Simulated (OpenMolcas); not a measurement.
# Run report: Ti³⁺, multiconfigurational calculation

System: Ti³⁺, among 2 point charges of −1 e at 1.77 Å, linear (D∞h), whose field is part of the energies.
Method: state-averaged CASSCF, active space 1 electron in the shell 3d, basis ANO-RCC-VTZP, DKH2 scalar Hamiltonian, spin-orbit coupling by RASSI with atomic mean-field integrals (OpenMolcas).

**Input file**
```
&GATEWAY
Coord
1

Ti 0.0 0.0 0.0
Basis=ANO-RCC-VTZP
Group=XYZ
NoMove
AngMom=0.0 0.0 0.0
AMFI
XField
1 Angstrom 0
0.000000 0.000000 1.770000 -1.000000
&SEWARD
&RASSCF
FileOrb=start.orb
Symmetry=1
Spin=2
nActEl=1 0 0
Inactive=3 6
Ras2=5 0
CIRoot=5 5 1
SDav=5
CIMx=300
Iter=120 100
PrWF=0.3
OrbListing=Nothing
MaxOrb=0
>>> COPY $Project.JobIph JOB001
&RASSI
NrOfJobIphs=1 5
1 2 3 4 5
IphNames
JOB001
EJob
SpinOrbit
DIPRint=1.0
SOCoupling=1000.0
Subsets=2
Property=9
'ANGMOM' 1 'ANGMOM' 2 'ANGMOM' 3 'MLTPL  1' 1 'MLTPL  1' 2 'MLTPL  1' 3
'AMFI' 1 'AMFI' 2 'AMFI' 3
SOProperty=3
'ANGMOM' 1 'ANGMOM' 2 'ANGMOM' 3
```

The file start.orb holds starting orbitals from an earlier step. A driver script formed the levels outside the program, from RASSI's spin-orbit matrix and the active-space energies, averaged over the components of each term or state.

Hardware: 1 thread of Arm Neoverse V1, 24 GiB of memory available, shared host.

Run as:
```bash
OMP_NUM_THREADS=1 MOLCAS_MEM=1689 MOLCAS_PROJECT=a pymolcas a.inp > a.log  # once for each step of the input, in one work folder
```

**Output (extracts)**
```
--- SEWARD ---
Basis set label: TI.ANO-RCC...6S5P3D2F1G.

      Electronic valence basis set:
      ------------------
      Associated Effective Charge  22.000000 au
      Associated Actual Charge     22.000000 au
      Nuclear Model: Point charge

      Shell  nPrim  nBasis  Cartesian Spherical Contaminant
         s      21       6        X
         p      15       5        X
         d      10       3                 X
         f       6       2                 X
         g       4       1                 X
                  Relativistic Douglas-Kroll-Hess integrals:
                    - DKH order of Hamiltonian: 2
                    - DKH order of Properties : 0
                  Atomic mean-field integrals
--- RASSCF ---
Wave function specifications:
      -----------------------------

      Number of closed shell electrons          18
      Number of electrons in active shells       1
      Max number of holes in RAS1 space          0
      Max nr of electrons in RAS3 space          0
      Number of inactive orbitals                9
      Number of active orbitals                  5
      Number of secondary orbitals              45
      Spin quantum number                      0.5
      State symmetry                             1
Orbital specifications:
      -----------------------

      Symmetry species                           1   2
                                                ag  au
      Frozen orbitals                            0   0
      Inactive orbitals                          3   6
      Active orbitals                            5   0
      RAS1 orbitals                              0   0
      RAS2 orbitals                              5   0
      RAS3 orbitals                              0   0
      Secondary orbitals                        22  23
      Deleted orbitals                           0   0
      Number of basis functions                 30  29
      Number of CSFs                             5
      Number of root(s) required                 5
      Iter CI   SX   CI       RASSCF       Energy    max ROT     max BLB   max BLB  Level Ln srch  Step   QN
          iter iter root      energy       change     param      element    value   shift minimum  type update
 Nr of preliminary CI iterations:   1
        1   1   10    0  -852.79436453    0.00E+00   2.21E-01*   6  12 2 -2.69E-01*  0.29   0.00    SX    NO
        2   1    9    0  -852.88001734   -8.57E-02*  3.53E-02    5  11 2  6.17E-02*  0.38   0.00    SX    NO
        3   1    8    0  -852.88239980   -2.38E-03* -9.32E-03    6   9 2  7.38E-03*  0.37   0.00    SX    NO
        4   1    8    0  -852.88249988   -1.00E-04*  3.79E-03    5  11 2  2.30E-03*  0.37   0.00    SX    NO
        5   1    7    0  -852.88250675   -6.87E-06*  2.01E-03    6   9 2  4.74E-04*  0.37   1.36    QN   YES
        6   1    5    0  -852.88250752   -7.74E-07* -1.79E-04    3  11 1  4.41E-05   0.37   1.02    QN   YES
        7   1    5    0  -852.88250753   -1.19E-08*  6.02E-05    4  10 2 -2.60E-05   0.37   1.37    QN   YES
        8   1    3    0  -852.88250754   -1.23E-09   7.00E-07    5   8 2  1.84E-06   0.37   1.01    QN   YES
      Convergence after  8 iterations
        9   1    3    0  -852.88250754   -4.66E-12   7.00E-07    5   8 2  4.75E-07   0.37   1.01    QN   YES
      Natural orbitals and occupation numbers for root  1
      sym 1:   0.000000   0.000000   0.000000   0.000000   1.000000
      Natural orbitals and occupation numbers for root  2
      sym 1:   1.000000  -0.000000   0.000000   0.000000  -0.000000
      Natural orbitals and occupation numbers for root  3
      sym 1:  -0.000000   0.000000   0.000000   1.000000   0.000000
::    RASSCF root number  1 Total energy:   -852.90690841
::    RASSCF root number  2 Total energy:   -852.90690841
::    RASSCF root number  3 Total energy:   -852.87347193
::    RASSCF root number  4 Total energy:   -852.87347193
::    RASSCF root number  5 Total energy:   -852.85177700
--- RASSI ---
SPIN-FREE ENERGIES:
  (Shifted by EMIN (a.u.) =       -852.9069084113)

 SF State       Relative EMIN(au)   Rel lowest level(eV)    D:o, cm**(-1)      L_eff

     1             0.0000000000        0.0000000000              0.0000         2.0
     2             0.0000000000        0.0000000000              0.0000         2.0
     3             0.0334364829        0.9098530518           7338.4598         2.0
     4             0.0334364829        0.9098530518           7338.4598         2.0
     5             0.0551314109        1.5002021153          12099.9461         2.0
     Dipole printing threshold changed to   1.00000000E+00
Eigenvalues of complex Hamiltonian:
   -----------------------------------
  (Shifted by EMIN (a.u.) =       -852.9069084113)

 SO State       Relative EMIN(au)   Rel lowest level(eV)    D:o, cm**(-1)     J-value

     1            -0.0006702825        0.0000000000              0.0000         1.1
     2            -0.0006702825        0.0000000000              0.0000         1.1
     3             0.0006572949        0.0361252216            291.3696         1.2
     4             0.0006572949        0.0361252216            291.3696         1.2
     5             0.0330645526        0.9179716277           7403.9405         1.8
     6             0.0330645526        0.9179716277           7403.9405         1.8
     7             0.0337897930        0.9377064244           7563.1124         1.9
     8             0.0337897930        0.9377064244           7563.1124         1.9
     9             0.0551630188        1.5193015260          12253.9932         2.1
    10             0.0551630188        1.5193015260          12253.9932         2.1
Weights of the five most important spin-orbit-free states for each spin-orbit state.

 SO State  Total energy (au)           Spin-free states, spin, and weights
 -------------------------------------------------------------------------------------------------------
    1        -0.000670       2 0.5  0.4998    1 0.5  0.4998    4 0.5  0.0002    3 0.5  0.0002    5 0.5  0.0000
    2        -0.000670       2 0.5  0.4998    1 0.5  0.4998    4 0.5  0.0002    3 0.5  0.0002    5 0.5  0.0000
    3         0.000657       2 0.5  0.5000    1 0.5  0.5000    5 0.5  0.0000    4 0.5  0.0000    3 0.5  0.0000
    4         0.000657       2 0.5  0.5000    1 0.5  0.5000    5 0.5  0.0000    4 0.5  0.0000    3 0.5  0.0000
    5         0.033065       4 0.5  0.4993    3 0.5  0.4993    5 0.5  0.0014    2 0.5  0.0000    1 0.5  0.0000
    6         0.033065       4 0.5  0.4993    3 0.5  0.4993    5 0.5  0.0014    2 0.5  0.0000    1 0.5  0.0000
    7         0.033790       3 0.5  0.4998    4 0.5  0.4998    2 0.5  0.0002    1 0.5  0.0002    5 0.5  0.0000
    8         0.033790       3 0.5  0.4998    4 0.5  0.4998    2 0.5  0.0002    1 0.5  0.0002    5 0.5  0.0000
    9         0.055163       5 0.5  0.9986    3 0.5  0.0007    4 0.5  0.0007    2 0.5  0.0000    1 0.5  0.0000
   10         0.055163       5 0.5  0.9986    3 0.5  0.0007    4 0.5  0.0007    2 0.5  0.0000    1 0.5  0.0000
 -------------------------------------------------------------------------------------------------------
```

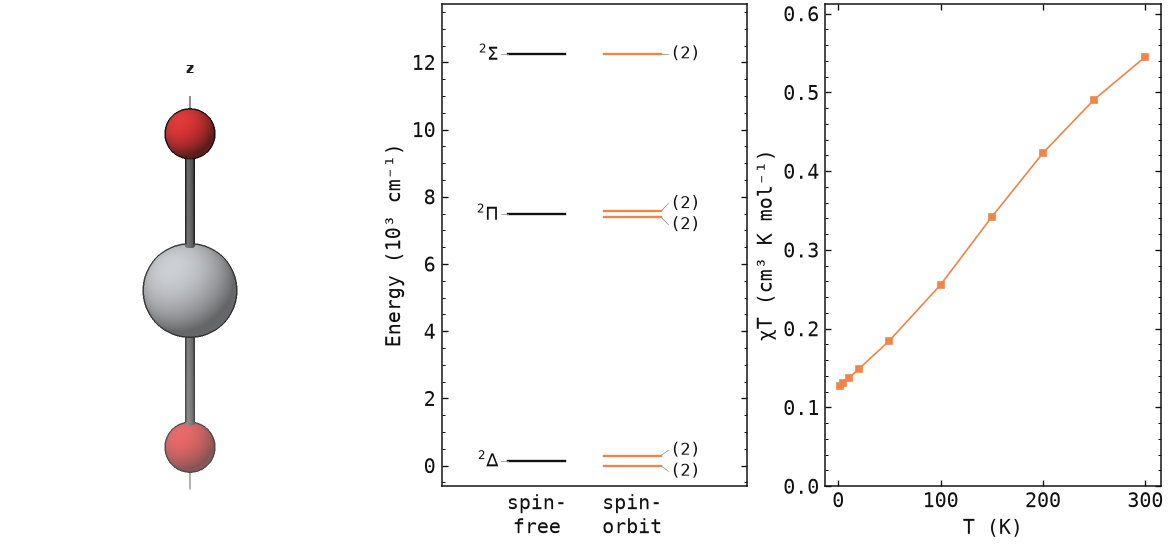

**Figure 1.** Ti³⁺ (3d) among 2 point charges of −1 e at 1.77 Å, arranged as: linear (D∞h), with its levels and susceptibility. Labels give the representation in O, Td, D4 or D3 as the site allows (double group for half-integer spin) where it could be assigned and, in brackets, the degeneracy; spin-free states, where drawn, share the zero of the spin-orbit levels. Powder susceptibility by Van Vleck's formula. The ground level is a Kramers doublet, 100 % from states of spin multiplicity 2. Its principal g values are 0.00, 0.00 and 2.00, easy-axis. The next level lies at 291 cm⁻¹. The lowest spin-free state is ²Δ, from the free-ion D term; of the same spin there follow at 7,340 cm⁻¹ (²Π) and 12,100 cm⁻¹ (²Σ) above it. χT is 0.127 cm³ K mol⁻¹ at 2 K and 0.545 at 300 K, an effective moment of 2.09 μB.

**Key numbers**

| quantity | value |
| --- | --- |
| outcome | converged |
| energy of the lowest spin-free term | −852.90691 hartree |
| energy of the lowest spin-orbit level | −852.90758 hartree |
| largest spread among components of a term | 0.0 cm⁻¹ |
| wall time | 1.8 s |

**Notes**

Caveats: point charges lack covalency, field too small at true ligand charges.
